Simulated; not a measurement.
# CH5NOSi: a spread of methods and bases, part 2 of 2

Gaussian basis; the settings change from run to run. Earlier steps stand in the parts before.

## (9) PBE-QIDH/def2-mTZVP

This run has finite nuclei, the search for lower states set to light.

in.yaml

```yaml
crystal:
  periodic: [false, false, false]
  atoms:
    - {symbol: N, position_ang: [0.483971, 1.354198, -0.601831]}
    - {symbol: C, position_ang: [0.585206, 0.006759, -0.516023]}
    - {symbol: O, position_ang: [1.396400, -0.635363, -1.154985]}
    - {symbol: Si, position_ang: [-0.603148, -0.935918, 0.665837]}
    - {symbol: H, position_ang: [1.104547, 1.853844, -1.220421]}
    - {symbol: H, position_ang: [-0.191665, 1.868123, -0.066665]}
    - {symbol: H, position_ang: [-1.384475, -1.892342, -0.152638]}
    - {symbol: H, position_ang: [0.228835, -1.657705, 1.656762]}
    - {symbol: H, position_ang: [-1.531073, -0.007896, 1.372763]}
basis:
  gaussian: {orbitals: def2-mTZVP, nuclear_model: gaussian}
hamiltonian: {xc: {name: PBE-QIDH}}
scf: {lower_state_search: light}
output: {forces: true}
```

Command:

```console
dft run in.yaml --threads 2 --pin off --events-out ev --progress --plain --max-ram 4352MiB
```

What it wrote:

```text
Functional definition: PBE-QIDH
  name "PBE-QIDH"
  cite "Brémond, Sancho-García, Pérez-Jiménez & Adamo, J. Chem. Phys. 141, 031101 (2014) doi:10.1063/1.4890314"
  cite "Perdew, Burke & Ernzerhof, Phys. Rev. Lett. 77, 3865 (1996) doi:10.1103/PhysRevLett.77.3865"
  parameter a = 3^(-1/3)
  parameter c = 1/3
  exchange = (1 - a)*pbe_x + a*exact_x
  correlation = (1 - c)*pbe_c + c*(mp2_os + mp2_ss)
906 factors; integrals over basis functions are off by at most 1.1e-3 eV
mean field evaluation 1: about -12511.4992 eV, gradient 4.5e1 eV
mean field evaluation 2: about -12511.5520 eV, gradient 4.5e1 eV
mean field evaluation 4: about -12515.3734 eV, gradient 6.9e0 eV
mean field evaluation 8: about -12515.4734 eV, gradient 3.9e-1 eV
mean field evaluation 16: about -12515.4742 eV, gradient 8.9e-5 eV
mean field -12515.47419885 eV, -459.9351935148 hartree, gradient 3.4e-6 eV, S^2 0.000000; 0 other end points of the search recorded, 0 dependent functions left out
8 core orbitals not correlated: weight in the atoms' cores, before any rotation towards them, 1.000 or more for the frozen orbitals, at most 0.000 for the correlated occupied ones
reference -12515.47421066 eV, -459.9351939485 hartree; 12, 12 occupied and 79, 79 virtual orbitals, 906 factors
second order -18.08545519 eV of doubles, -0.00000000 eV of singles
the calculation of the forces begins
Total energy: -12521.50269572 eV, -460.1567366883 hartree
Atom 0 at     0.483971     1.354198    -0.601831 Å, force     0.001014    -0.010795     0.000227 eV/Å
Atom 1 at     0.585206     0.006759    -0.516023 Å, force    -0.290529     0.164538     0.237892 eV/Å
Atom 2 at     1.396400    -0.635363    -1.154985 Å, force     0.223448    -0.139512    -0.181343 eV/Å
Atom 3 at    -0.603148    -0.935918     0.665837 Å, force    -0.029090    -0.077921     0.036155 eV/Å
Atom 4 at     1.104547     1.853844    -1.220421 Å, force    -0.052052    -0.034529     0.051319 eV/Å
Atom 5 at    -0.191665     1.868123    -0.066665 Å, force     0.060367     0.006294    -0.054869 eV/Å
Atom 6 at    -1.384475    -1.892342    -0.152638 Å, force     0.064190     0.085666     0.066642 eV/Å
Atom 7 at     0.228835    -1.657705     1.656762 Å, force    -0.068727     0.066461    -0.082374 eV/Å
Atom 8 at    -1.531073    -0.007896     1.372763 Å, force     0.091379    -0.060201    -0.073649 eV/Å
Dipole moment:    -0.396407     0.595710     0.275399 e Å
```

Wall time 5.5 s (2 threads of Arm Neoverse V1, shared host).

Largest force 0.410 eV/Å, dipole 3.68 D.

## (10) wB97M-V/STO-3G

Set apart from the defaults: the search for lower states set to off.

in.yaml, as its differences from that of step 9:

```diff
@@ -13,5 +13,4 @@
 basis:
-  gaussian: {orbitals: def2-mTZVP, nuclear_model: gaussian}
-hamiltonian: {xc: {name: PBE-QIDH}}
-scf: {lower_state_search: light}
-output: {forces: true}
+  gaussian: {orbitals: STO-3G}
+hamiltonian: {xc: {name: wB97M-V}}
+scf: {lower_state_search: off}
```

Launched as before.

What it wrote:

```text
Functional definition: wB97M-V
  name "wB97M-V"
  cite "Mardirossian & Head-Gordon, J. Chem. Phys. 144, 214110 (2016) doi:10.1063/1.4952647"
  cite "Becke, J. Chem. Phys. 107, 8554 (1997) doi:10.1063/1.475007"
  cite "Vydrov & Van Voorhis, J. Chem. Phys. 133, 244103 (2010) doi:10.1063/1.3521275"
  # Of w^i u^j: cxij and so on, Table III.
  parameter omega = 0.3/bohr
  parameter cx = 0.15
  parameter cx01 = 1.007
  parameter cx10 = 0.259
  parameter css00 = 0.443
  parameter css04 = -1.437
  parameter css10 = -4.535
  parameter css20 = -3.390
  parameter css43 = 4.278
  parameter cos00 = 1.000
  parameter cos10 = 1.358
  parameter cos20 = 2.924
  parameter cos21 = -8.812
  parameter cos60 = -1.390
  parameter cos61 = 9.142
  parameter b = 6.0
  parameter c = 0.01
  gx(w, u) = 1 - cx + cx01*u + cx10*w
  gss(w, u) = css00 + css04*u^4 + css10*w + css20*w^2 + css43*w^4*u^3
  gos(w, u) = cos00 + cos10*w + (cos20 + cos21*u)*w^2 + (cos60 + cos61*u)*w^6
  exchange = spin_sum(e_x_unif_sr(omega)*gx(b97_w, b97_u_x)) + cx*exact_x_sr(omega) + exact_x_lr(omega)
  correlation = spin_sum(e_c_pw_mod_same_spin*gss(b97_w, b97_u_same))
      + integral(e_c_pw_mod_opposite_spin*gos(b97_w_opposite, b97_u_opposite)) + vv10(b, c)
these checks for a lower state are left out or cut short: stability, starts, cluster_reference, orbital_swaps, neighbouring_geometries, increment
376 factors; integrals over basis functions are off by at most 3.1e-5 eV
154 factors; integrals over basis functions are off by at most 2.8e-6 eV
mean field evaluation 1: about -12375.9851 eV, gradient 3.4e1 eV
mean field evaluation 2: about -12373.7091 eV, gradient 5.3e1 eV
mean field evaluation 4: about -12380.0394 eV, gradient 1.6e0 eV
mean field evaluation 8: about -12380.0046 eV, gradient 6.4e-2 eV
mean field evaluation 16: about -12380.0047 eV, gradient 1.7e-6 eV
mean field -12380.00466389 eV, -454.9567799294 hartree, gradient 1.7e-6 eV, S^2 0.000000; 0 other end points of the search recorded, 0 dependent functions left out
reference -12380.00468961 eV, -454.9567808747 hartree; 20, 20 occupied and 9, 9 virtual orbitals, 376 factors
Total energy: -12380.00468961 eV, -454.9567808747 hartree
Checks for a lower state left out: stability, starts, cluster_reference, orbital_swaps, neighbouring_geometries, increment
```

Run time: 2.1 s. Hardware: 2 threads of Arm Neoverse V1, shared host.

## (11) All runs side by side

| level | charge | multiplicity | geometry | functions | energy (eV) | time |
| --- | --- | --- | --- | --- | --- | --- |
| wB97X/STO-3G | 0 | 1 | shaken | 29 | -12370.666 | 1.5 s |
| B3LYP5/6-31G* | 0 | 1 | relaxed | 74 | -12528.940 | 2.4 s |
| B2GP-PLYP/6-31++G** | 0 | 1 | shaken | 110 | -12521.237 | 3.4 s |
| wB97M-V/aug-pcseg-2 | 0 | 1 | relaxed | 303 | -12532.944 | 29 s |
| wB97X-V/6-31++G** | -1 | 2 | relaxed | 110 | -12529.496 | 16 s |
| PBE-QIDH/def2-TZVPP | 0 | 1 | shaken | 205 | -12522.987 | 30 s |
| B2GP-PLYP/STO-3G | 0 | 1 | relaxed | 29 | -12365.937 | 0.65 s |
| PBE-QIDH/def2-mTZVP | 0 | 1 | relaxed | 99 | -12521.503 | 5.5 s |
| wB97M-V/STO-3G | 0 | 1 | relaxed | 29 | -12380.005 | 2.1 s |

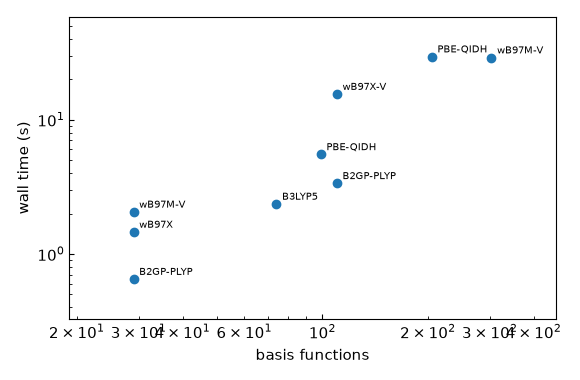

Wall time against the number of basis functions (shared host).

## (12) What came out

What follows sums up all 2 parts.

| quantity | value |
| --- | --- |
| runs | 9 |
| quickest | B2GP-PLYP/STO-3G, 0.65 s |
| slowest | PBE-QIDH/def2-TZVPP, 30 s |
| spread of total energies, same state and geometry | 167.0 eV |
| dipole, same state and geometry | 3.47 to 3.68 D |

What this shows: PBE-QIDH/def2-TZVPP took 45 times as long as B2GP-PLYP/STO-3G. The jobs differ in tasks and options as well as level. The totals spread over 167 eV; they can't be compared across methods or bases. At the PBE0-D4/def2-TZVP geometry and in the same state, runs without warnings or point charges leave forces up to 0.95 eV/Å (B3LYP5/6-31G*), against 9.5 eV/Å where the atoms were moved. At that geometry and state the dipole changes by 6 % between the lowest and highest value.
